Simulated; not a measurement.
# The hydrogen interstitial H_i (bond centre, by F) in NaF (Fm-3m) at charge +1

Aim: the structure, spin and electronic states of H_i (bond centre, by F) in NaF (Fm-3m) with charge +1. The model is a cell of 54 host atoms with 1 H put in.

Calculated with an electronic-structure code; plane-wave PAW DFT, PBEsol; relaxation and single points of a defect supercell at fixed charge in a uniform background.

## 1. Set-up

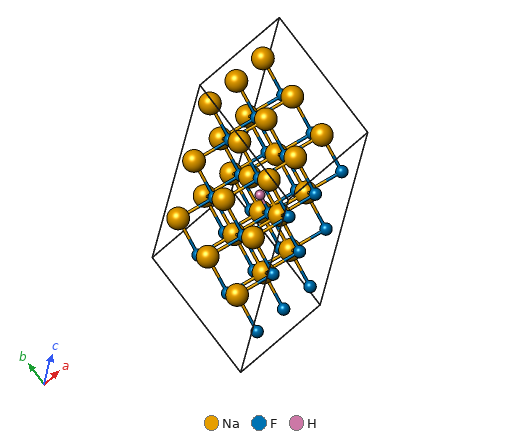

Start, viewed from a free direction; sodium orange, fluorine blue, hydrogen pink.

The cell holds 55 atoms: 27 Na, 27 F and 1 H. Its edges and angles: a = 9.817 Å, b = 9.817 Å, c = 9.817 Å, α = 60.0°, β = 60.0°, γ = 60.0°. It derives from NaF (space group Fm-3m). Nearest the centre at fractional (0.417, 0.583, 0.583): H55 at 0.00 Å, F28 at 1.16 Å, Na35 at 1.16 Å, Na51 at 2.59 Å, Na47 at 2.59 Å, Na29 at 2.59 Å, Na33 at 2.59 Å, F30 at 2.59 Å. The cell carries charge +1.

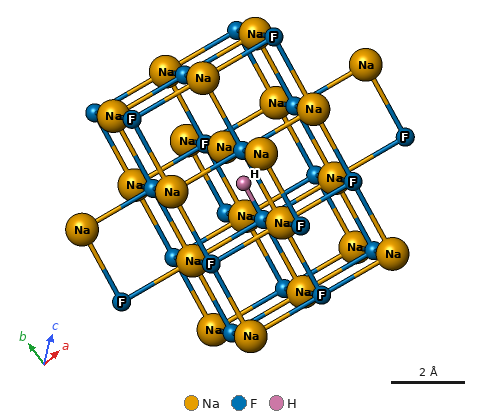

The atoms within 5 Å of the centre.

Known beforehand: the electronic dielectric constant, 1.89, and the static one, 5.29, from a response run on this crystal (DFPT, PBEsol) at that run's own cell.

The cell's shortest repeat is 9.8 Å.

## 2. Geometry, PBEsol

Random displacements of about 0.05 Å break the site symmetry at the start, so that the relaxation can reach a distorted minimum if there is one. Forces are taken at the zone centre alone. The cell holds 1 electron fewer than the neutral one, with a uniform background that keeps it neutral on the whole.

The input, qp1.relax_smeared/input.yaml:

```yaml
crystal:
  lattice:
    - [0.0, 6.94172331, 6.94172331]
    - [6.94172331, 0.0, 6.94172331]
    - [6.94172331, 6.94172331, 0.0]
  atoms:
    - { symbol: Na, position: [0.0, 0.0, 0.0] }
    - { symbol: F, position: [0.16666667, 0.16666667, 0.16666667] }
    - { symbol: Na, position: [0.0, 0.0, 0.33333333] }
    - { symbol: F, position: [0.16666667, 0.16666667, 0.5] }
    - { symbol: Na, position: [0.0, 0.0, 0.66666667] }
    - { symbol: F, position: [0.16666667, 0.16666667, 0.83333333] }
    - { symbol: Na, position: [0.0, 0.33333333, 0.0] }
    - { symbol: F, position: [0.16666667, 0.5, 0.16666667] }
    - { symbol: Na, position: [0.0, 0.33333333, 0.33333333] }
    - { symbol: F, position: [0.16666667, 0.5, 0.5] }
    - { symbol: Na, position: [0.0, 0.33333333, 0.66666667] }
    - { symbol: F, position: [0.16666667, 0.5, 0.83333333] }
    - { symbol: Na, position: [0.0, 0.66666667, 0.0] }
    - { symbol: F, position: [0.16666667, 0.83333333, 0.16666667] }
    - { symbol: Na, position: [0.0, 0.66666667, 0.33333333] }
    - { symbol: F, position: [0.16666667, 0.83333333, 0.5] }
    - { symbol: Na, position: [0.0, 0.66666667, 0.66666667] }
    - { symbol: F, position: [0.16666667, 0.83333333, 0.83333333] }
    - { symbol: Na, position: [0.33333333, 0.0, 0.0] }
    - { symbol: F, position: [0.5, 0.16666667, 0.16666667] }
    - { symbol: Na, position: [0.33333333, 0.0, 0.33333333] }
    - { symbol: F, position: [0.5, 0.16666667, 0.5] }
    - { symbol: Na, position: [0.33333333, 0.0, 0.66666667] }
    - { symbol: F, position: [0.5, 0.16666667, 0.83333333] }
    - { symbol: Na, position: [0.33333333, 0.33333333, 0.0] }
    - { symbol: F, position: [0.5, 0.5, 0.16666667] }
    - { symbol: Na, position: [0.33333333, 0.33333333, 0.33333333] }
    - { symbol: F, position: [0.5, 0.5, 0.5] }
    - { symbol: Na, position: [0.33333333, 0.33333333, 0.66666667] }
    - { symbol: F, position: [0.5, 0.5, 0.83333333] }
    - { symbol: Na, position: [0.33333333, 0.66666667, 0.0] }
    - { symbol: F, position: [0.5, 0.83333333, 0.16666667] }
    - { symbol: Na, position: [0.33333333, 0.66666667, 0.33333333] }
    - { symbol: F, position: [0.5, 0.83333333, 0.5] }
    - { symbol: Na, position: [0.33333333, 0.66666667, 0.66666667] }
    - { symbol: F, position: [0.5, 0.83333333, 0.83333333] }
    - { symbol: Na, position: [0.66666667, 0.0, 0.0] }
    - { symbol: F, position: [0.83333333, 0.16666667, 0.16666667] }
    - { symbol: Na, position: [0.66666667, 0.0, 0.33333333] }
    - { symbol: F, position: [0.83333333, 0.16666667, 0.5] }
    - { symbol: Na, position: [0.66666667, 0.0, 0.66666667] }
    - { symbol: F, position: [0.83333333, 0.16666667, 0.83333333] }
    - { symbol: Na, position: [0.66666667, 0.33333333, 0.0] }
    - { symbol: F, position: [0.83333333, 0.5, 0.16666667] }
    - { symbol: Na, position: [0.66666667, 0.33333333, 0.33333333] }
    - { symbol: F, position: [0.83333333, 0.5, 0.5] }
    - { symbol: Na, position: [0.66666667, 0.33333333, 0.66666667] }
    - { symbol: F, position: [0.83333333, 0.5, 0.83333333] }
    - { symbol: Na, position: [0.66666667, 0.66666667, 0.0] }
    - { symbol: F, position: [0.83333333, 0.83333333, 0.16666667] }
    - { symbol: Na, position: [0.66666667, 0.66666667, 0.33333333] }
    - { symbol: F, position: [0.83333333, 0.83333333, 0.5] }
    - { symbol: Na, position: [0.66666667, 0.66666667, 0.66666667] }
    - { symbol: F, position: [0.83333333, 0.83333333, 0.83333333] }
    - { symbol: H, position: [0.416667, 0.583333, 0.583333] }
  host:
    repeats: [3, 3, 3]
    atoms:
      - { symbol: Na, position: [0.0, 0.0, 0.0] }
      - { symbol: F, position: [0.5, 0.5, 0.5] }
total_charge: 1
basis:
  ecutwfc: 420
  xc_grid: 2
hamiltonian:
  xc: pbesol
  pseudopotentials: { kind: paw, paw: { folder: soft_1 }, xc_functional: pbe }
kpoints:
  mp_grid: { grid: [1, 1, 1] }
scf:
  occupations: { method: fermi_dirac, width: 0.01 }
  max_iter: 80
output:
  forces: true
  charged_corrections:
    epsilon: 1.89
    static_epsilon: 5.29
    defect_position: [0.416667, 0.583333, 0.583333]
relax:
  f_tol: 0.01
  max_steps: 80
  random_displacement: { amplitude: 0.05, seed: 9227 }
checkpoint:
  write: "../qp1.relax_smeared.run"
  compress: false
  write_wavefunctions: true
  write_every: 100000
```

Run with:

```bash
dft run input.yaml --threads 4 --pin off --max-ram 7536MiB --backend cpu --events-out ev --progress --plain --runs-dir out
```

Numbers of over 12 decimals in the logs are rounded to 6 here.

Output:

```text
[... repeated set-up lines and file paths are left out, and long positions are rounded to six places ...]
Engine: dft, aarch64-unknown-linux-gnu
Pseudopotentials: kind: paw
Pseudopotential: Na, paw, valence charge 9, recommended cutoff 420 eV (normal), soft_1/Na.paw
Pseudopotential: F, paw, valence charge 7, recommended cutoff 420 eV (normal), soft_1/F.paw
Pseudopotential: H, paw, valence charge 1, recommended cutoff 420 eV (normal), soft_1/H.paw
Functional definition: PBEsol
  exchange = pbesol_x
  correlation = pbesol_c
Crystal: 55 atoms, lattice volume = 669.009 Å³
Basis set: ecut = 420 eV, 13107 PW (Γ), exchange–correlation on 144×144×144 points (8 copies of the dense FFT grid, shifted against one another)
Bands: 271, of which v1, the nominal top of the filled ones, is band 216 counted from 1 (215 counted from 0)
Symmetry: 1 space group operations
k-points: 1
Non-local potential: Na, projectors of the file, l = 0: 3, l = 1: 2, l = 2: 1
Non-local potential: F, projectors of the file, l = 0: 2, l = 1: 2, l = 2: 1
Non-local potential: H, projectors of the file, l = 0: 2, l = 1: 1
PAW form: soft (Blöchl's): semilocal exchange-correlation on the pseudo side does not see the compensation charge
PAW frozen core: Na, regenerated for the run's functional, and the local potential with it (the file was generated under x = pbe(κ = 0.804, μ = 0.219515), c = pbe(β = 0.066725))
PAW frozen core: F, regenerated for the run's functional, and the local potential with it (the file was generated under x = pbe(κ = 0.804, μ = 0.219515), c = pbe(β = 0.066725))
PAW one-centre angular grid: Na, 110 points (default); XC on 64 Gauss nodes
PAW one-centre angular grid: F, 110 points (default); XC on 64 Gauss nodes
PAW one-centre angular grid: H, 110 points (default); XC on 64 Gauss nodes
Initial density: superposition of atomic densities (chi_scale 0.1, normalization cell, long waves kept (reshape's long-wave potential 0.06 eV rms))
Initial wavefunctions: pseudopotential atomic-orbital guess
Functional: x = pbesol(κ = 0.804, μ = 0.123457), c = pbesol(β = 0.046)
SCF iter   1: F=—  HF=-61620.431846 eV  |F-HF|=—  |Δ(HF+E_count)|=         —  Δρ=2.12e-1  dr2=2.15e2  ethr=3.10e-3  ⟨swp⟩=6.0  Hψ=1039  notcnv=0
preconditioner: auto → Resta (q_TF=auto, 2.536 Å⁻¹)  ε∞=3.1  [insulator: Δε(μ)=2.683 eV  Ē_g=14.700 eV  σ=0.010 eV  W_gap=1.00  n_scr=168 (ndim 8)  ℏωp=21.1 eV  f_vac=0.000  D(μ)=0.00/eV (n_scr^D=0)  ε∞_Penn≈3.1]
SCF iter   2: F=—  HF=-61555.626119 eV  |F-HF|=—  |Δ(HF+E_count)|=    6.48e1  Δρ=6.25e-2  dr2=2.90e1  ethr=3.10e-3  ⟨swp⟩=3.0  Hψ=546  notcnv=0  defer=46
SCF iter   3: F=—  HF=-61545.762166 eV  |F-HF|=—  |Δ(HF+E_count)|=    9.86e0  Δρ=1.76e-2  dr2=2.88e0  ethr=3.10e-3  ⟨swp⟩=4.0  Hψ=438  notcnv=0  defer=46
SCF iter   4: F=—  HF=-61544.713807 eV  |F-HF|=—  |Δ(HF+E_count)|=    1.05e0  Δρ=4.29e-3  dr2=1.40e-1  ethr=6.66e-4  ⟨swp⟩=3.0  Hψ=407  notcnv=0  defer=46
SCF iter   5: F=—  HF=-61544.695158 eV  |F-HF|=—  |Δ(HF+E_count)|=   1.86e-2  Δρ=1.54e-3  dr2=2.30e-2  ethr=3.24e-5  ⟨swp⟩=3.0  Hψ=507  notcnv=0  defer=46
SCF iter   6: F=—  HF=-61544.692145 eV  |F-HF|=—  |Δ(HF+E_count)|=   3.01e-3  Δρ=3.22e-4  dr2=1.57e-3  ethr=5.33e-6  ⟨swp⟩=4.0  Hψ=437  notcnv=0  defer=46
SCF iter   7: F=—  HF=-61544.692753 eV  |F-HF|=—  |Δ(HF+E_count)|=   6.08e-4  Δρ=1.44e-4  dr2=1.14e-4  ethr=3.64e-7  ⟨swp⟩=2.0  Hψ=537  notcnv=0  defer=46
SCF iter   8: F=—  HF=-61544.692739 eV  |F-HF|=—  |Δ(HF+E_count)|=   1.45e-5  Δρ=6.27e-5  dr2=1.89e-5  ethr=2.63e-8  ⟨swp⟩=2.0  Hψ=441  notcnv=0  defer=46
SCF iter   9: F=-61544.692738 eV  HF=-61544.692738 eV  |F-HF|=5.17e-8  |Δ(HF+E_count)|=   1.02e-6  Δρ=1.18e-5  dr2=1.20e-6  ethr=5.79e-10  ⟨swp⟩=3.0  Hψ=940  notcnv=0
SCF 1 converged in 9 iterations: F = -61544.692738 eV  dr2 = 1.20e-6
  greatest PAW one-centre occupation: 1.006 electrons in one spin orbital (limit 2), on the Na atom at site 34 (counted from 0), in its partial waves of l = 1
relax step   1: F+E_penalty+E_count = -61544.69273771 eV  Δ(F+E_penalty+E_count) = +0.000e0 eV  max|allowed force component| = 1.289e1 eV/Å  Δτ_max = 0.0000 Å  (9 SCF iters, dr2 threshold 2.50e-6 eV, accepted)
[... the SCF cycles and remarks between the steps are left out from here to the last step ...]
relax step   2: F+E_penalty+E_count = -61546.85546751 eV  Δ(F+E_penalty+E_count) = -2.163e0 eV  max|allowed force component| = 9.841e0 eV/Å  Δτ_max = 0.1549 Å  (6 SCF iters, dr2 threshold 1.00e-4 eV, accepted)
relax step   3: F+E_penalty+E_count = -61546.93060095 eV  Δ(F+E_penalty+E_count) = -7.513e-2 eV  max|allowed force component| = 2.177e1 eV/Å  Δτ_max = 0.1922 Å  (6 SCF iters, dr2 threshold 1.00e-4 eV, accepted)
relax step   4: F+E_penalty+E_count = -61548.83451942 eV  Δ(F+E_penalty+E_count) = -1.904e0 eV  max|allowed force component| = 1.384e0 eV/Å  Δτ_max = 0.1910 Å  (6 SCF iters, dr2 threshold 1.00e-4 eV, accepted)
relax step   5: F+E_penalty+E_count = -61549.09118877 eV  Δ(F+E_penalty+E_count) = -2.567e-1 eV  max|allowed force component| = 3.943e-1 eV/Å  Δτ_max = 0.2000 Å  (6 SCF iters, dr2 threshold 1.00e-4 eV, accepted)
relax step   6: F+E_penalty+E_count = -61549.21214813 eV  Δ(F+E_penalty+E_count) = -1.210e-1 eV  max|allowed force component| = 4.298e-1 eV/Å  Δτ_max = 0.2000 Å  (6 SCF iters, dr2 threshold 9.72e-6 eV, accepted)
relax step   7: F+E_penalty+E_count = -61549.33587322 eV  Δ(F+E_penalty+E_count) = -1.237e-1 eV  max|allowed force component| = 9.616e-1 eV/Å  Δτ_max = 0.1979 Å  (6 SCF iters, dr2 threshold 1.50e-5 eV, accepted)
relax step   8: F+E_penalty+E_count = -61549.47222605 eV  Δ(F+E_penalty+E_count) = -1.364e-1 eV  max|allowed force component| = 9.848e-1 eV/Å  Δτ_max = 0.2000 Å  (6 SCF iters, dr2 threshold 1.00e-4 eV, accepted)
relax step   9: F+E_penalty+E_count = -61549.65372172 eV  Δ(F+E_penalty+E_count) = -1.815e-1 eV  max|allowed force component| = 5.202e-1 eV/Å  Δτ_max = 0.1920 Å  (6 SCF iters, dr2 threshold 1.00e-4 eV, accepted)
relax step  10: F+E_penalty+E_count = -61549.84728785 eV  Δ(F+E_penalty+E_count) = -1.936e-1 eV  max|allowed force component| = 5.780e-1 eV/Å  Δτ_max = 0.2000 Å  (6 SCF iters, dr2 threshold 7.55e-5 eV, accepted)
relax step  11: F+E_penalty+E_count = -61550.01094710 eV  Δ(F+E_penalty+E_count) = -1.637e-1 eV  max|allowed force component| = 4.511e-1 eV/Å  Δτ_max = 0.2000 Å  (6 SCF iters, dr2 threshold 9.32e-5 eV, accepted)
relax step  12: F+E_penalty+E_count = -61550.05936194 eV  Δ(F+E_penalty+E_count) = -4.841e-2 eV  max|allowed force component| = 1.727e-2 eV/Å  Δτ_max = 0.1725 Å  (5 SCF iters, dr2 threshold 1.00e-4 eV, accepted)
relax step  13: F+E_penalty+E_count = -61550.05936729 eV  Δ(F+E_penalty+E_count) = -5.355e-6 eV  max|allowed force component| = 1.651e-2 eV/Å  Δτ_max = 0.0000 Å  (4 SCF iters, accepted)
SCF iter   1: F=—  HF=-61550.059470 eV  |F-HF|=—  |Δ(HF+E_count)|=         —  Δρ=9.87e-4  dr2=2.36e-3  ethr=6.76e-6  ⟨swp⟩=5.0  Hψ=716  notcnv=0  defer=46
SCF iter   2: F=—  HF=-61550.058873 eV  |F-HF|=—  |Δ(HF+E_count)|=   5.97e-4  Δρ=4.94e-4  dr2=5.70e-4  ethr=5.45e-7  ⟨swp⟩=2.0  Hψ=426  notcnv=0  defer=46
SCF iter   3: F=—  HF=-61550.058730 eV  |F-HF|=—  |Δ(HF+E_count)|=   1.43e-4  Δρ=1.71e-4  dr2=1.14e-4  ethr=1.32e-7  ⟨swp⟩=3.0  Hψ=379  notcnv=0  defer=46
SCF iter   4: F=—  HF=-61550.058694 eV  |F-HF|=—  |Δ(HF+E_count)|=   3.67e-5  Δρ=2.39e-5  dr2=3.15e-6  ethr=2.64e-8  ⟨swp⟩=3.0  Hψ=382  notcnv=0  defer=46
SCF iter   5: F=—  HF=-61550.059739 eV  |F-HF|=—  |Δ(HF+E_count)|=   1.05e-3  Δρ=6.14e-6  dr2=1.95e-7  ethr=7.30e-10  ⟨swp⟩=3.0  Hψ=518  notcnv=0  defer=46
SCF iter   6: F=-61550.059740 eV  HF=-61550.059740 eV  |F-HF|=7.03e-8  |Δ(HF+E_count)|=   1.31e-7  Δρ=4.77e-6  dr2=8.34e-8  ethr=2.31e-11  ⟨swp⟩=4.0  Hψ=788  notcnv=0
SCF 14 converged in 6 iterations: F = -61550.059740 eV  dr2 = 8.34e-8
relax step  14: F+E_penalty+E_count = -61550.05973954 eV  Δ(F+E_penalty+E_count) = -3.723e-4 eV  max|allowed force component| = 2.386e-3 eV/Å  Δτ_max = 0.0172 Å  (6 SCF iters, accepted)
NSCF: frozen V_eff on 1 k-points
the band table was solved once a step of the walk had ended and its energy, with any forces and stress, was formed, with the checks that follow a solve (964 applications of the Hamiltonian). They found nothing against the state; [...]
SCF converged after 6 iterations
Free energy (F): -61550.059740 eV
Harris-Foulkes:  -61550.059740 eV  (|F-HF|=7.03e-8)
Internal energy: -61550.059740 eV  (E = F + TS)
E sigma→0 (E₀):  -61550.059740 eV
Fermi energy:    3.997167 eV
--- Per-component energies (eV) ---
  E_band       = -6319.361628
  E_kinetic    = 8435.596257
  E_local      = -50054.712800  (includes V_loc(G=0)·N_el)
  E_nonlocal   = 9891.444946
  E_hartree    = 16977.438714
  E_xc         = -3064.457407
  E_vxc        = -3958.062608  (∫ρ·V_xc dr)
  E_paw        = -12997.966787  (= ΣΔE_a)
  E_vpaw       = -4588.512513  (= ΣTr[D̂ρ^β])
  E_aug_tail   = 0.019459  (compensation charges beyond the density's cutoff)
  E_ewald      = -30740.044805
  E_core_change = 2.622685  (= ΣΔE_core)
  E_smearing   = -0.000000  (= −TS)
  E_closure    = 0.000000  (closes the sum)
  E_deformation_potential = 12.928657  (in the stress; not in F)
  Σ components = -61550.059740   (vs F -61550.059740, Δ=0.00e0)
--- Forces (eV/Å), atoms counted from 1 ---
  atom   1  Na    -0.00010016    -0.00014872     0.00005369
  atom   2  F      0.00006915     0.00017828    -0.00009899
  [... 9 atoms left out ...]
  atom  12  F      0.00131916     0.00050910    -0.00155366
  [... 3 atoms left out ...]
  atom  16  F      0.00005623    -0.00005522     0.00003620
  [... 11 atoms left out ...]
  atom  28  F     -0.00009628     0.00074922    -0.00007074
  atom  29  Na    -0.00234543    -0.00007083    -0.00238572
  [... 3 atoms left out ...]
  atom  33  Na     0.00034496     0.00074774    -0.00016465
  atom  34  F     -0.00016209    -0.00014710    -0.00014354
  atom  35  Na     0.00198874    -0.00041929     0.00231517
  [... 11 atoms left out ...]
  atom  47  Na     0.00019280    -0.00055007    -0.00020975
  [... 3 atoms left out ...]
  atom  51  Na    -0.00038062     0.00003181     0.00003945
  [... 3 atoms left out ...]
  atom  55  H      0.00070844     0.00122560    -0.00087804
  max |Σ_I F_I| component: 3.73e-5 eV/Å
--- Charged-cell corrections in eV (Makov–Payne, q = +1.000 e, ε = 5.290) ---
  F (periodic)     = -61550.059740  (uncorrected; the corrections below are reported, never added to it)
  E_corr1          = +0.449464  (monopole, q²α_M/2εL)
  F Makov-Payne    = -61549.610275  (F + E_corr1; no measured alignment; for a localised charge, not one spread in a band: unchecked)
  no potential alignment in this run, which stands beside a crystal: run the host's input off dft write-host-input, and read the two finished runs by dft place-levels (neither reads a slab, a wire or a sheet, whose cell leaves a vacuum)
--- Band table (eV) ---
  k-point 0: bands = ["-46.1204", "-46.1198", "-45.9754", "-45.9740", [... 263 left out ...] "14.9732", "14.9931", "15.7117", "15.7126"]
--- Relaxed structure (14 steps of the walk, 14 accepted, 0 SCFs on fresh bases) ---
  F+E_penalty+E_count = -61550.05973954 eV   max|allowed force component| = 2.386e-3 eV/Å
  atoms:
    - { symbol: Na, position: [-0.001761, 0.002173, 0.001014] }
    - { symbol: F, position: [0.169277, 0.174237, 0.157683] }
    [... 9 atoms left out ...]
    - { symbol: F, position: [0.218869, 0.502245, 0.780262] }
    [... 3 atoms left out ...]
    - { symbol: F, position: [0.171812, 0.836865, 0.499317] }
    [... 11 atoms left out ...]
    - { symbol: F, position: [0.453381, 0.502249, 0.545735] }
    - { symbol: Na, position: [0.335844, 0.294630, 0.663420] }
    [... 3 atoms left out ...]
    - { symbol: Na, position: [0.327966, 0.673009, 0.329592] }
    - { symbol: F, position: [0.509151, 0.841134, 0.490114] }
    - { symbol: Na, position: [0.335856, 0.709707, 0.663443] }
    [... 11 atoms left out ...]
    - { symbol: Na, position: [0.669628, 0.331345, 0.671261] }
    [... 3 atoms left out ...]
    - { symbol: Na, position: [0.674186, 0.676008, 0.325049] }
    [... 3 atoms left out ...]
    - { symbol: H, position: [0.336100, 0.502291, 0.662942] }
```

Wall time 52 s (4 threads of Arm Neoverse V2, shared host); peak memory 0.93 GiB.

The steps of the relaxation:

```tsv
step	energy less that of the first step (eV)	largest force component (eV/Å)
1	0.0000	12.8868
2	-2.1627	9.8406
3	-2.2379	21.7705
4	-4.1418	1.3840
5	-4.3985	0.3943
6	-4.5194	0.4298
7	-4.6431	0.9616
8	-4.7795	0.9848
9	-4.9610	0.5202
10	-5.1545	0.5780
11	-5.3182	0.4511
12	-5.3666	0.0173
13	-5.3666	0.0165
14	-5.3670	0.0024
```

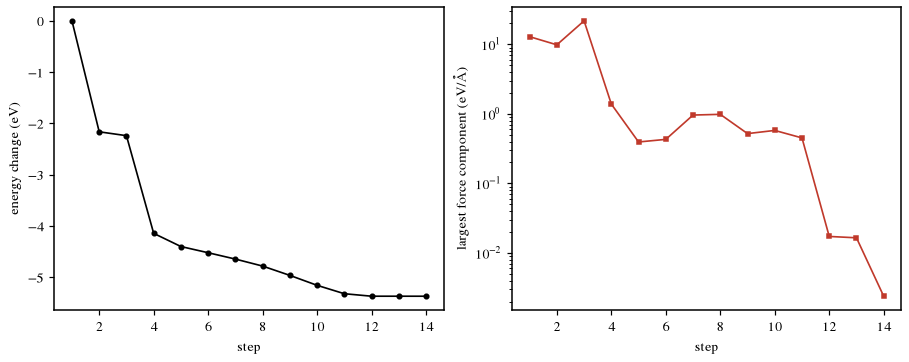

Energy and largest force along the relaxation.

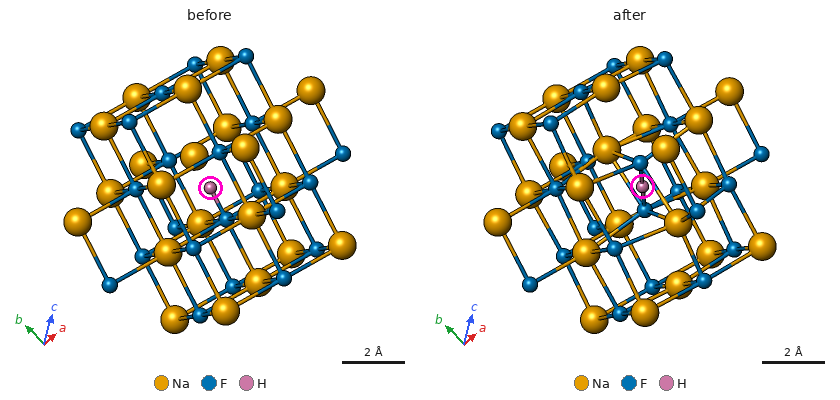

Before and after: the atoms that start within 5 Å of the centre. H55, which moves most, is ringed if it is among them.

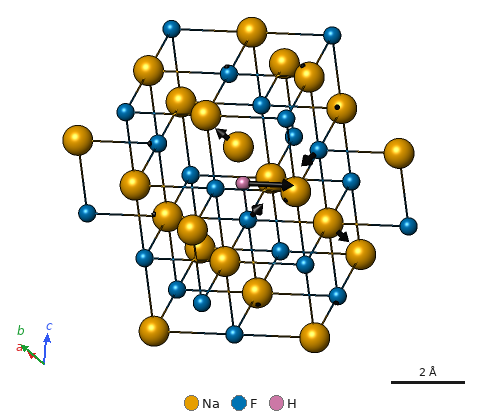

Displacements in the relaxation from the typed sites near the centre, exaggerated, the mean shift taken out; the longest in the cell stands for 1.13 Å.

The atoms that moved most (Å, from the sites as typed, ahead of the random displacement, the mean shift of all atoms taken out):

```tsv
atom	dx	dy	dz	length
H55	-0.002	-0.001	-1.133	1.133
F12	-0.345	-0.001	0.366	0.503
F28	0.341	-0.001	-0.320	0.467
Na35	0.284	0.000	0.305	0.417
Na29	-0.284	0.000	-0.263	0.387
Na51	0.015	0.000	0.106	0.107
F34	-0.007	0.000	0.106	0.106
Na13	0.086	0.000	0.036	0.093
```

The largest force component ends at 0.0024 eV/Å, within the tolerance of 0.01 eV/Å. The energy fell by 5.37 eV, counted from the randomly displaced start.

Neighbours of H55 at the end:

```tsv
atom	distance (Å)
F28	1.151
F12	1.151
Na35	2.037
Na29	2.038
F16	2.826
F10	2.827
F30	2.829
F24	2.829
Na33	2.858
Na47	2.860
Na17	2.861
Na25	2.863
```

Among the atoms that came to bonding distance: F12–H55 1.15 Å (from 2.59).

(Continued in part 2 of 2.)

[Logs are printed without paths, hosts, clocks, repeated set-up lines and the standing remarks that a program may print on its own settings, such as how far it seeks lower states.]

[Hosts, paths, dates, database ids (printed as entryN), source tags and the programs' standing remarks are cut or masked in the printed files.]

[A defect's name tells the site on which it was built; relaxed atoms can leave that site.]

[For some hosts the program warned that the k-mesh of the response run may be too coarse for force constants and the static dielectric constant; such warnings are not shown here.]
